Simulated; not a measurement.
# Neighbours in Lu, shell by shell

Lu in the cubic space group Im3̄m, with a = 3.818 Å. This is the relaxed structure, by PBEsol.

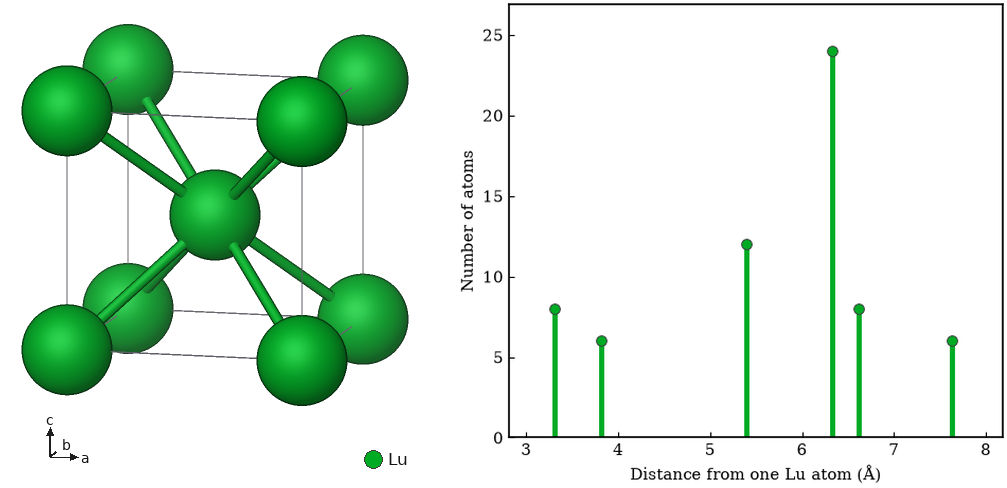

Counting outward from one Lu, the atoms come in shells: 8 Lu at 3.31 Å, 6 Lu at 3.82 Å, 12 Lu at 5.40 Å and 24 Lu at 6.33 Å. Eight nearest neighbours with six more only 15 % farther out mark a body-centred cubic lattice. A pair distribution function has its peaks at these distances, each broadened by the atoms' motion.

| distance (Å) | element | atoms |
| --- | --- | --- |
| 3.306 | Lu | 8 |
| 3.818 | Lu | 6 |
| 5.399 | Lu | 12 |
| 6.331 | Lu | 24 |
| 6.613 | Lu | 8 |
| 7.636 | Lu | 6 |

This is not the usual form of Lu, which has the space group P6₃/mmc.

Run time: 9.1 s on 4 threads of Arm Neoverse V1, shared host (cell relaxation, PBEsol, Lu, 2 atoms, k-mesh 12×12×12, cutoff 420 eV).
